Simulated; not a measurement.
# The vacancy V_N in AlN (F-43m) at charge 0

Wanted: the geometry of V_N at charge 0 in AlN (F-43m), and the states that it brings. We take a cell of 54 host atoms with 1 N taken out.

Program: an electronic-structure code. Level of theory: plane-wave PAW DFT, r2SCAN; relaxation and single points of a defect supercell. Results are calculated unless marked as measured.

### Step 1. Set-up

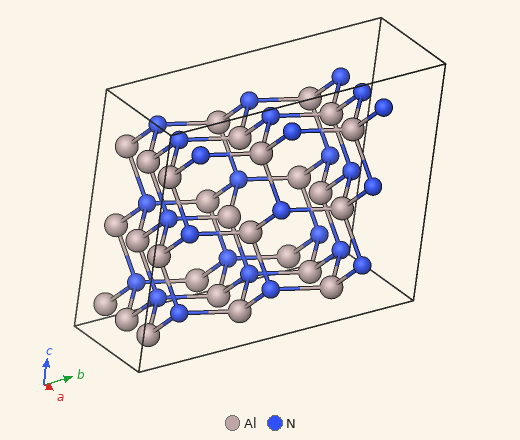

Start, viewed slightly off an axis; aluminium light grey, nitrogen blue.

The cell holds 53 atoms: 27 Al and 26 N. Cell: a = 8.991 Å, b = 8.991 Å, c = 8.991 Å, α = 60.0°, β = 60.0°, γ = 60.0°. It derives from AlN (space group F-43m). Nearest the centre at fractional (0.417, 0.417, 0.417): Al32 at 1.84 Å, Al28 at 1.84 Å, Al27 at 1.84 Å, Al44 at 1.84 Å, N24 at 3.00 Å, N16 at 3.00 Å, N10 at 3.00 Å, N12 at 3.00 Å.

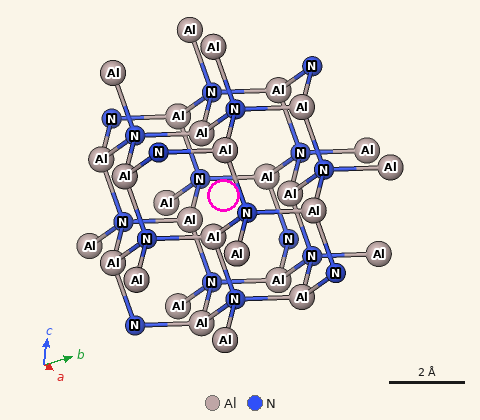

The atoms within 5 Å of the centre. A ring marks the centre wherever it is empty.

As a file:

```xyz
53
Lattice="0.0000 6.3576 6.3576 6.3576 0.0000 6.3576 6.3576 6.3576 0.0000" Properties=species:S:1:pos:R:3 pbc="T T T"
Al    0.0000    0.0000    0.0000
N     1.0596    1.0596    1.0596
Al    2.1192    2.1192    0.0000
N     3.1788    3.1788    1.0596
Al    4.2384    4.2384    0.0000
N     5.2980    5.2980    1.0596
Al    2.1192    0.0000    2.1192
N     3.1788    1.0596    3.1788
Al    4.2384    2.1192    2.1192
N     5.2980    3.1788    3.1788
Al    6.3576    4.2384    2.1192
N     7.4172    5.2980    3.1788
Al    4.2384    0.0000    4.2384
N     5.2980    1.0596    5.2980
Al    6.3576    2.1192    4.2384
N     7.4172    3.1788    5.2980
Al    8.4768    4.2384    4.2384
N     9.5363    5.2980    5.2980
Al    0.0000    2.1192    2.1192
N     1.0596    3.1788    3.1788
Al    2.1192    4.2384    2.1192
N     3.1788    5.2980    3.1788
Al    4.2384    6.3576    2.1192
N     5.2980    7.4172    3.1788
Al    2.1192    2.1192    4.2384
N     3.1788    3.1788    5.2980
Al    4.2384    4.2384    4.2384
Al    6.3576    6.3576    4.2384
N     7.4172    7.4172    5.2980
Al    4.2384    2.1192    6.3576
N     5.2980    3.1788    7.4172
Al    6.3576    4.2384    6.3576
N     7.4172    5.2980    7.4172
Al    8.4768    6.3576    6.3576
N     9.5363    7.4172    7.4172
Al    0.0000    4.2384    4.2384
N     1.0596    5.2980    5.2980
Al    2.1192    6.3576    4.2384
N     3.1788    7.4172    5.2980
Al    4.2384    8.4768    4.2384
N     5.2980    9.5363    5.2980
Al    2.1192    4.2384    6.3576
N     3.1788    5.2980    7.4172
Al    4.2384    6.3576    6.3576
N     5.2980    7.4172    7.4172
Al    6.3576    8.4768    6.3576
N     7.4172    9.5363    7.4172
Al    4.2384    4.2384    8.4768
N     5.2980    5.2980    9.5363
Al    6.3576    6.3576    8.4768
N     7.4172    7.4172    9.5363
Al    8.4768    8.4768    8.4768
N     9.5363    9.5363    9.5363
```

Known beforehand: the electronic dielectric constant, 4.64, and the static one, 8.51, computed on the host (DFPT, PBEsol, on the r2SCAN cell), and a cell off the functional's own equilibrium shifts the ionic part.

The relaxed host is scaled by −3.0 % along all axes; the dielectric constants are those of the unstrained host.

The cell's shortest repeat is 9.0 Å.

The run is spin-polarised, with the moment locked to 1 μB.

### Step 2. Relaxing the atoms, r2SCAN

Each atom starts 0.05 Å or so off its site in a random direction: a symmetric start keeps its symmetry, and would miss off-centre moves and Jahn–Teller distortions. Forces are taken at one point at (¼, ¼, ¼). The electron count is odd, so at least one spin is unpaired; this run locks the moment at 1 μB.

File q0_M1.relax/input.yaml:

```yaml
crystal:
  lattice:
    - [0.0, 2.11918806, 2.11918806]
    - [2.11918806, 0.0, 2.11918806]
    - [2.11918806, 2.11918806, 0.0]
  atoms:
    - { symbol: Al, position: [0.0, 0.0, 0.0] }
    - { symbol: "N", position: [0.25, 0.25, 0.25] }
  supercell: [3, 3, 3]
  defects: [{ vacancy: 27 }]
basis:
  ecutwfc: 500
  xc_grid: 2
hamiltonian:
  xc: r2scan
  pseudopotentials: { kind: paw, paw: { folder: soft_1 } }
kpoints:
  mp_grid: { grid: [1, 1, 1], shift: [0.25, 0.25, 0.25] }
magnetization:
  spin_polarized: true
  initial_magnetization: 1
  spin_locking: { lock_magnetization: hard }
scf:
  occupations: { method: fixed }
  max_iter: 100
output:
  forces: true
  charged_corrections: { epsilon: 4.64, static_epsilon: 8.51 }
relax:
  f_tol: 0.02
  max_steps: 80
  random_displacement: { amplitude: 0.05, seed: 7203 }
checkpoint:
  write: "../q0_M1.relax.run"
  compress: false
  write_wavefunctions: true
  write_every: 100000
```

The run is started by

```bash
$ dft run input.yaml --threads 4 --pin off --max-ram 7536MiB --backend cpu --events-out ev --progress --plain --runs-dir out
```

Numbers of over 12 decimals in the logs are rounded to 6 here.

What it wrote:

```text
[... repeated set-up lines and file paths are left out, and long positions are rounded to six places ...]
Warning: This run holds its total moment fixed (magnetization.spin_locking.lock_magnetization: hard) and mixes its density by anderson or broyden (scf.mixing.algorithm, typed or taken by auto). [...]
Engine: dft, aarch64-unknown-linux-gnu
Pseudopotentials: kind: paw
Pseudopotential: Al, paw, valence charge 3, recommended cutoff 500 eV (meta_gga), soft_1/Al.paw
Pseudopotential: N, paw, valence charge 5, recommended cutoff 500 eV (meta_gga), soft_1/N.paw
Functional definition: r2SCAN
  parameter k0 = 0.174
  parameter k1 = 0.065
  parameter a1 = 4.9479
  exchange = r2scan_x(k0 = k0, k1 = k1, a1 = a1)
  correlation = r2scan_c
Crystal: 53 atoms, lattice volume = 513.928 Å³
Basis set: ecut = 500 eV, 13107 PW (Γ), exchange–correlation on 144×144×144 points (8 copies of the dense FFT grid, shifted against one another)
Bands: 159, of which v1, the nominal top of the filled ones, is band 106 counted from 1 (105 counted from 0)
Symmetry: 1 space group operations
k-points: 1
Non-local potential: Al, projectors of the file, l = 0: 2, l = 1: 2, l = 2: 1
Non-local potential: N, projectors of the file, l = 0: 2, l = 1: 2, l = 2: 1
PAW form: soft (Blöchl's): semilocal exchange-correlation on the pseudo side does not see the compensation charge
PAW frozen core: Al, regenerated for the run's functional (the file was generated under x = pbe(κ = 0.804, μ = 0.219515), c = pbe(β = 0.066725))
PAW frozen core: N, regenerated for the run's functional (the file was generated under x = pbe(κ = 0.804, μ = 0.219515), c = pbe(β = 0.066725))
PAW one-centre angular grid: Al, 302 points (default); XC on 160 Gauss nodes
PAW one-centre angular grid: N, 302 points (default); XC on 160 Gauss nodes
Initial density: superposition of atomic densities (chi_scale 0.1, normalization cell, long waves kept (reshape's long-wave potential 0.18 eV rms))
Starting moments: Σ|m| = 1 μB on 53 of 53 sites
Initial wavefunctions: pseudopotential atomic-orbital guess
Functional: x = r2scan, c = r2scan; τ floored in thin density (d = 2e-4 eV/Å³)
SCF iter   1: F=—  HF=-24700.951762 eV  |F-HF|=—  |Δ(HF+E_count)|=         —  Δρ=7.54e-2 (↑7.43e-2 ↓7.54e-2)  dr2=1.35e2  dr2_τ=4.25e0  dr2_m=3.17e-2  M=1.000 μB ∫|m|=1.003 μB  β_m=1.20  ethr=3.10e-3  ⟨swp⟩=4.0  Hψ=1038  notcnv=0  defer=102
preconditioner: auto → Resta (q_TF=auto, 2.352 Å⁻¹)  ε∞=3.2  [insulator: Δε(μ)=0.372 eV  Ē_g=15.980 eV  n_scr=112 (ndim 8)  ℏωp=23.8 eV  f_vac=0.000  ε∞_Penn≈3.2]
spin=Collinear: Resta preconditioning applied to the charge; magnetization (m = ρ↑ − ρ↓) channel mixes plain (no charge-response kernel on spin).
SCF iter   2: F=—  HF=-24674.211232 eV  |F-HF|=—  |Δ(HF+E_count)|=    2.67e1  Δρ=3.90e-2 (↑3.90e-2 ↓3.88e-2)  dr2=3.72e1  dr2_τ=3.07e-1  dr2_m=2.17e-3  M=1.000 μB ∫|m|=1.106 μB  β_m=1.20  ethr=3.10e-3  ⟨swp⟩=3.0  Hψ=561  notcnv=0  defer=102  κ⁻¹=1.0e0(r=1)
SCF iter   3: F=—  HF=-24668.901377 eV  |F-HF|=—  |Δ(HF+E_count)|=    5.31e0  Δρ=1.84e-2 (↑1.84e-2 ↓1.84e-2)  dr2=4.24e0  dr2_τ=4.79e-2  dr2_m=5.79e-4  M=1.000 μB ∫|m|=1.175 μB  β_m=1.20  ethr=3.10e-3  ⟨swp⟩=3.0  Hψ=558  notcnv=0  defer=103  κ⁻¹=6.2e-2(r=2)
SCF iter   4: F=—  HF=-24669.362652 eV  |F-HF|=—  |Δ(HF+E_count)|=   4.61e-1  Δρ=1.24e-2 (↑1.24e-2 ↓1.24e-2)  dr2=1.56e0  dr2_τ=2.42e-2  dr2_m=1.48e-4  M=1.000 μB ∫|m|=1.175 μB  β_m=1.20  ethr=2.01e-3  ⟨swp⟩=2.0  Hψ=338  notcnv=0  defer=103  κ⁻¹=5.1e-3(r=3)
SCF iter   5: F=—  HF=-24669.560858 eV  |F-HF|=—  |Δ(HF+E_count)|=   1.98e-1  Δρ=1.42e-3 (↑1.39e-3 ↓1.42e-3)  dr2=2.47e-2  dr2_τ=6.76e-4  dr2_m=2.42e-4  M=1.000 μB ∫|m|=1.156 μB  β_m=1.20  ethr=7.40e-4  ⟨swp⟩=2.0  Hψ=228  notcnv=0  defer=103  κ⁻¹=4.6e-5(r=4)
SCF iter   6: F=—  HF=-24669.566241 eV  |F-HF|=—  |Δ(HF+E_count)|=   5.38e-3  Δρ=7.60e-4 (↑7.28e-4 ↓7.60e-4)  dr2=7.97e-3  dr2_τ=1.23e-4  dr2_m=1.12e-4  M=1.000 μB ∫|m|=1.146 μB  β_m=1.20  ethr=1.17e-5  ⟨swp⟩=3.0  Hψ=471  notcnv=0  defer=103  κ⁻¹=2.4e-5(r=5)
SCF iter   7: F=—  HF=-24669.569392 eV  |F-HF|=—  |Δ(HF+E_count)|=   3.15e-3  Δρ=3.73e-4 (↑3.73e-4 ↓3.20e-4)  dr2=2.17e-3  dr2_τ=1.73e-5  dr2_m=4.83e-5  M=1.000 μB ∫|m|=1.142 μB  β_m=1.20  ethr=3.78e-6  ⟨swp⟩=2.5  Hψ=434  notcnv=0  defer=103  κ⁻¹=9.5e-6(r=6)
SCF iter   8: F=—  HF=-24669.570048 eV  |F-HF|=—  |Δ(HF+E_count)|=   6.57e-4  Δρ=3.08e-4 (↑3.08e-4 ↓2.44e-4)  dr2=1.69e-3  dr2_τ=8.16e-6  dr2_m=2.35e-5  M=1.000 μB ∫|m|=1.142 μB  β_m=1.20  ethr=1.03e-6  ⟨swp⟩=2.0  Hψ=385  notcnv=0  defer=103  κ⁻¹=1.3e-6(r=7)
SCF iter   9: F=—  HF=-24669.570175 eV  |F-HF|=—  |Δ(HF+E_count)|=   1.27e-4  Δρ=1.83e-4 (↑1.83e-4 ↓1.82e-4)  dr2=7.54e-4  dr2_τ=7.38e-6  dr2_m=1.19e-6  M=1.000 μB ∫|m|=1.143 μB  β_m=1.20  ethr=8.01e-7  ⟨swp⟩=3.0  Hψ=409  notcnv=0  defer=103  κ⁻¹=4.9e-7(r=8)
SCF iter  10: F=—  HF=-24669.570124 eV  |F-HF|=—  |Δ(HF+E_count)|=   5.12e-5  Δρ=7.16e-5 (↑6.66e-5 ↓7.16e-5)  dr2=6.68e-5  dr2_τ=5.19e-7  dr2_m=1.07e-5  M=1.000 μB ∫|m|=1.143 μB  β_m=1.20  ethr=3.57e-7  ⟨swp⟩=2.5  Hψ=438  notcnv=0  defer=103  κ⁻¹=7.3e-7(r=8)
SCF iter  11: F=—  HF=-24669.570310 eV  |F-HF|=—  |Δ(HF+E_count)|=   1.86e-4  Δρ=5.63e-5 (↑5.63e-5 ↓3.39e-5)  dr2=3.98e-5  dr2_τ=3.91e-7  dr2_m=4.38e-6  M=1.000 μB ∫|m|=1.143 μB  β_m=1.20  ethr=3.16e-8  ⟨swp⟩=3.0  Hψ=519  notcnv=0  defer=103  κ⁻¹=7.9e-6(r=8)
SCF iter  12: F=—  HF=-24669.570349 eV  |F-HF|=—  |Δ(HF+E_count)|=   3.88e-5  Δρ=4.17e-5 (↑4.17e-5 ↓1.98e-5)  dr2=2.14e-5  dr2_τ=1.09e-7  dr2_m=2.20e-6  M=1.000 μB ∫|m|=1.143 μB  β_m=1.20  ethr=1.89e-8  ⟨swp⟩=3.0  Hψ=435  notcnv=0  defer=103  κ⁻¹=8.1e-7(r=8)
SCF iter  13: F=—  HF=-24669.570377 eV  |F-HF|=—  |Δ(HF+E_count)|=   2.83e-5  Δρ=1.49e-5 (↑1.49e-5 ↓1.30e-5)  dr2=3.15e-6  dr2_τ=3.89e-8  dr2_m=1.58e-7  M=1.000 μB ∫|m|=1.143 μB  β_m=1.20  ethr=4.74e-9  ⟨swp⟩=2.0  Hψ=925  notcnv=0  κ⁻¹=4.7e-5(r=8)
SCF iter  14: F=-24669.570379 eV  HF=-24669.570379 eV  |F-HF|=2.94e-7  |Δ(HF+E_count)|=   2.13e-6  Δρ=9.09e-6 (↑9.09e-6 ↓8.23e-6)  dr2=1.16e-6  dr2_τ=1.62e-8  dr2_m=1.72e-8  M=1.000 μB ∫|m|=1.142 μB  ethr=1.49e-9  ⟨swp⟩=4.0  Hψ=726  notcnv=0
SCF 1 converged in 14 iterations: F = -24669.570379 eV  dr2 = 1.16e-6
  greatest PAW one-centre occupation: 0.813 electrons in one spin orbital (limit 2), on the N atom at site 32 (counted from 0), in its partial waves of l = 0
relax step   1: F+E_penalty+E_count = -24669.57037889 eV  Δ(F+E_penalty+E_count) = +0.000e0 eV  max|allowed force component| = 2.176e0 eV/Å  Δτ_max = 0.0000 Å  (14 SCF iters, dr2 threshold 1.00e-5 eV, accepted)
[... the SCF cycles and remarks between the steps are left out from here to the last step ...]
[...]
SCF iter   2: F=—  HF=-24671.617805 eV  |F-HF|=—  |Δ(HF+E_count)|=   1.01e-3  Δρ=8.34e-4 (↑8.34e-4 ↓7.43e-4)  dr2=1.37e-2  dr2_τ=4.71e-5  dr2_m=6.17e-5  M=1.000 μB ∫|m|=1.179 μB  β_m=1.20  ethr=1.21e-5  ⟨swp⟩=2.5  Hψ=498  notcnv=0  defer=103  κ⁻¹=1.0e0(r=1)
SCF iter   3: F=—  HF=-24671.615567 eV  |F-HF|=—  |Δ(HF+E_count)|=   2.24e-3  Δρ=4.39e-4 (↑4.27e-4 ↓4.39e-4)  dr2=3.97e-3  dr2_τ=1.54e-5  dr2_m=3.68e-6  M=1.000 μB ∫|m|=1.177 μB  β_m=1.20  ethr=6.49e-6  ⟨swp⟩=2.5  Hψ=386  notcnv=0  defer=103  κ⁻¹=1.5e-1(r=2)
SCF iter   4: F=—  HF=-24671.615466 eV  |F-HF|=—  |Δ(HF+E_count)|=   1.01e-4  Δρ=2.19e-4 (↑1.77e-4 ↓2.19e-4)  dr2=6.40e-4  dr2_τ=4.20e-6  dr2_m=1.48e-5  M=1.000 μB ∫|m|=1.176 μB  β_m=1.20  ethr=1.88e-6  ⟨swp⟩=2.0  Hψ=385  notcnv=0  defer=103  κ⁻¹=1.2e-2(r=3)
SCF iter   5: F=—  HF=-24671.615849 eV  |F-HF|=—  |Δ(HF+E_count)|=   3.84e-4  Δρ=7.67e-5 (↑7.36e-5 ↓7.67e-5)  dr2=1.34e-4  dr2_τ=5.40e-7  dr2_m=6.21e-7  M=1.000 μB ∫|m|=1.177 μB  β_m=1.20  ethr=3.03e-7  ⟨swp⟩=3.0  Hψ=413  notcnv=0  defer=101  κ⁻¹=7.7e-4(r=4)
SCF iter   6: F=—  HF=-24671.615867 eV  |F-HF|=—  |Δ(HF+E_count)|=   1.77e-5  Δρ=3.48e-5 (↑3.04e-5 ↓3.48e-5)  dr2=1.48e-5  dr2_τ=1.17e-7  dr2_m=9.57e-7  M=1.000 μB ∫|m|=1.178 μB  β_m=1.20  ethr=6.36e-8  ⟨swp⟩=2.0  Hψ=381  notcnv=0  defer=97  κ⁻¹=3.3e-4(r=5)
SCF iter   7: F=—  HF=-24671.616184 eV  |F-HF|=—  |Δ(HF+E_count)|=   3.17e-4  Δρ=1.81e-5 (↑1.81e-5 ↓1.56e-5)  dr2=4.25e-6  dr2_τ=3.26e-8  dr2_m=2.91e-7  M=1.000 μB ∫|m|=1.178 μB  β_m=1.20  ethr=7.00e-9  ⟨swp⟩=2.0  Hψ=429  notcnv=0  defer=96  κ⁻¹=1.2e-4(r=6)
SCF iter   8: F=—  HF=-24671.616187 eV  |F-HF|=—  |Δ(HF+E_count)|=   2.85e-6  Δρ=1.04e-5 (↑1.04e-5 ↓9.57e-6)  dr2=1.63e-6  dr2_τ=1.13e-8  dr2_m=1.96e-8  M=1.000 μB ∫|m|=1.178 μB  β_m=1.20  ethr=2.02e-9  ⟨swp⟩=2.0  Hψ=404  notcnv=0  defer=96  κ⁻¹=1.4e-5(r=7)
SCF iter   9: F=—  HF=-24671.616187 eV  |F-HF|=—  |Δ(HF+E_count)|=   6.20e-7  Δρ=4.05e-6 (↑3.83e-6 ↓4.05e-6)  dr2=1.93e-7  dr2_τ=1.95e-9  dr2_m=5.19e-9  M=1.000 μB ∫|m|=1.178 μB  β_m=1.20  ethr=7.74e-10  ⟨swp⟩=2.0  Hψ=381  notcnv=0  defer=97  κ⁻¹=3.3e-6(r=8)
SCF iter  10: F=—  HF=-24671.616187 eV  |F-HF|=—  |Δ(HF+E_count)|=   1.90e-7  Δρ=1.85e-6 (↑1.83e-6 ↓1.85e-6)  dr2=4.56e-8  dr2_τ=3.94e-10  dr2_m=1.18e-9  M=1.000 μB ∫|m|=1.178 μB  β_m=1.20  ethr=4.74e-11  ⟨swp⟩=4.0  Hψ=747  notcnv=0  κ⁻¹=3.9e-6(r=8)
SCF iter  11: F=-24671.616187 eV  HF=-24671.616187 eV  |F-HF|=7.11e-9  |Δ(HF+E_count)|=   3.50e-8  Δρ=8.64e-7 (↑8.64e-7 ↓8.51e-7)  dr2=9.48e-9  dr2_τ=7.98e-11  dr2_m=1.04e-10  M=1.000 μB ∫|m|=1.178 μB  ethr=2.16e-11  ⟨swp⟩=3.0  Hψ=696  notcnv=0
SCF 7 converged in 11 iterations: F = -24671.616187 eV  dr2 = 9.48e-9
relax step   7: F+E_penalty+E_count = -24671.61618739 eV  Δ(F+E_penalty+E_count) = -2.235e-3 eV  max|allowed force component| = 1.945e-2 eV/Å  Δτ_max = 0.0091 Å  (11 SCF iters, accepted)
NSCF: frozen V_eff on 1 k-points
the band table was solved once a step of the walk had ended and its energy, with any forces and stress, was formed, with the checks that follow a solve (1826 applications of the Hamiltonian). They found nothing against the state; [...]
iter 1 solved again at ethr=4.50e-12 eV; its pass at ethr=3.10e-3 eV (dr2=9.50e-9 eV) is discarded
SCF iter   1: F=—  HF=-24671.616187 eV  |F-HF|=—  |Δ(HF+E_count)|=         —  Δρ=8.64e-7 (↑8.64e-7 ↓8.52e-7)  dr2=9.48e-9  dr2_τ=7.99e-11  dr2_m=1.04e-10  M=1.000 μB ∫|m|=1.178 μB  β_m=1.20  ethr=4.50e-12  ⟨swp⟩=1.0  Hψ=884  notcnv=0
SCF iter   2: F=-24671.616187 eV  HF=-24671.616187 eV  |F-HF|=4.43e-9  |Δ(HF+E_count)|=   3.86e-9  Δρ=6.36e-7 (↑6.34e-7 ↓6.36e-7)  dr2=5.58e-9  dr2_τ=3.83e-11  dr2_m=6.84e-12  M=1.000 μB ∫|m|=1.178 μB  ethr=4.49e-12  ⟨swp⟩=2.0  Hψ=537  notcnv=0
SCF 8 converged in 2 iterations: F = -24671.616187 eV  dr2 = 5.58e-9
NSCF: frozen V_eff on 1 k-points
the band table was solved once a step of the walk had ended and its energy, with any forces and stress, was formed, with the checks that follow a solve (1268 applications of the Hamiltonian). They found nothing against the state; [...]
SCF converged after 2 iterations
Stability not checked: this state was not tested for a lower state beside it, because the mixer in use, unlike msr1, does not test its closes by its own steps (another_mixer; see scf.mixing.algorithm and scf.lower_state_search)
Magnetization: 1.0000 μB (106.0000 up, 105.0000 down)
Absolute magnetization: 1.1848 μB (∫|ρ↑−ρ↓|, with the PAW one-centre terms)
Spin contamination: 0.0160 ħ² per cell (⟨S²⟩ above its minimum at these occupations)
Per-site moments (μB) at R_I (Å): [(0.000502449, 0.755663), (0.000637721, 0.755518), (0.00118261, 0.755518), [... 50 left out ...]
Free energy (F): -24671.616187 eV
Harris-Foulkes:  -24671.616187 eV  (|F-HF|=4.43e-9)
Internal energy: -24671.616187 eV  (E = F + TS)
E sigma→0 (E₀):  -24671.616187 eV
Fermi energy:    11.148786 (↑ 11.148786, ↓ 7.626533) eV
--- Per-component energies (eV) ---
  E_band       = 466.123235
  E_kinetic    = 4236.237908
  E_local      = -5453.371874  (includes V_loc(G=0)·N_el)
  E_nonlocal   = 1164.641933
  E_hartree    = 2076.189556
  E_xc         = -2569.424878
  E_vxc        = -3135.975275  (∫ρ·V_xc dr)
  E_paw        = -16222.512884  (= ΣΔE_a)
  E_vpaw       = -662.993481  (= ΣTr[D̂ρ^β])
  E_aug_tail   = -0.000093  (compensation charges beyond the density's cutoff)
  E_vtau       = 165.204847  (kinetic-family band-sum trace: ∫τ·v_τ [+ j·A + Jᵃ·Aᵃ] dr)
  E_ewald      = -7900.984252
  E_core_change = -2.391603  (= ΣΔE_core)
  E_smearing   = -0.000000  (= −TS)
  E_closure    = 0.000000  (closes the sum)
  Σ components = -24671.616187   (vs F -24671.616187, Δ=0.00e0)
--- Forces (eV/Å), atoms counted from 1 ---
  atom   1  Al     0.00182941    -0.00227992     0.00246291
  atom   2  N      0.00269429    -0.00497602     0.00063798
  [... 7 atoms left out ...]
  atom  10  N      0.00182129     0.00344498     0.00355500
  [... 11 atoms left out ...]
  atom  22  N     -0.00601937    -0.00079107    -0.01599749
  [... 3 atoms left out ...]
  atom  26  N     -0.00283332    -0.01264400     0.00107433
  atom  27  Al    -0.01212159     0.00977212     0.01061718
  atom  28  Al    -0.00567380     0.00964601     0.00406760
  [... 2 atoms left out ...]
  atom  31  N     -0.00200404     0.00274879    -0.00162383
  atom  32  Al    -0.00717081    -0.00056622     0.00941462
  [... 6 atoms left out ...]
  atom  39  N     -0.00423410     0.01029184     0.00163183
  [... 3 atoms left out ...]
  atom  43  N     -0.00567419     0.00162555     0.00731688
  atom  44  Al     0.00229256    -0.01645706    -0.01944170
  [... 9 atoms left out ...]
  max |Σ_I F_I| component: 9.82e-3 eV/Å
--- Band table (eV) ---
  k-point 0 ↑: bands = ["-8.5456", "-7.7300", "-7.3084", "-7.2840", [... 151 left out ...] "19.4743", "19.9345", "19.9667", "20.0057"]
  k-point 0 ↓: bands = ["-8.5280", "-7.7123", "-7.2864", "-7.2659", [... 151 left out ...] "19.5043", "19.9921", "20.0216", "20.0642"]
--- Relaxed structure (7 steps of the walk, 6 accepted, 0 SCFs on fresh bases) ---
  F+E_penalty+E_count = -24671.61618739 eV   max|allowed force component| = 1.945e-2 eV/Å
  atoms:
    - { symbol: Al, position: [0.000289, -0.000526, -0.000895] }
    - { symbol: N, position: [0.084107, 0.082905, 0.082534] }
    [... 7 atoms left out ...]
    - { symbol: N, position: [0.091013, 0.414411, 0.414015] }
    [... 11 atoms left out ...]
    - { symbol: N, position: [0.417269, 0.079807, 0.417526] }
    [... 3 atoms left out ...]
    - { symbol: N, position: [0.417242, 0.417940, 0.079352] }
    - { symbol: Al, position: [0.345228, 0.328883, 0.328436] }
    - { symbol: Al, position: [0.332869, 0.346239, 0.659118] }
    [... 2 atoms left out ...]
    - { symbol: N, position: [0.416501, 0.745461, 0.089985] }
    - { symbol: Al, position: [0.332882, 0.659519, 0.345849] }
    [... 6 atoms left out ...]
    - { symbol: N, position: [0.750390, 0.081676, 0.418678] }
    [... 3 atoms left out ...]
    - { symbol: N, position: [0.750400, 0.419120, 0.081241] }
    - { symbol: Al, position: [0.657719, 0.331925, 0.331475] }
    [... 9 atoms left out ...]
```

The job ended after 2.1 min (4 threads of Arm Neoverse V2, shared host; peak memory 1.7 GiB; 8.1 min of CPU time).

(Continued in part 2 of 2.)

[Logs are printed without paths, hosts, clocks, repeated set-up lines and the standing remarks that a program may print on its own settings, such as how far it seeks lower states.]

[Hosts, paths, dates, database ids (printed as entryN), source tags and the programs' standing remarks are cut or masked in the printed files.]

[A defect's name tells the site on which it was built; relaxed atoms can leave that site.]

[For some hosts the program warned that the k-mesh of the response run may be too coarse for force constants and the static dielectric constant; such warnings are not shown here.]
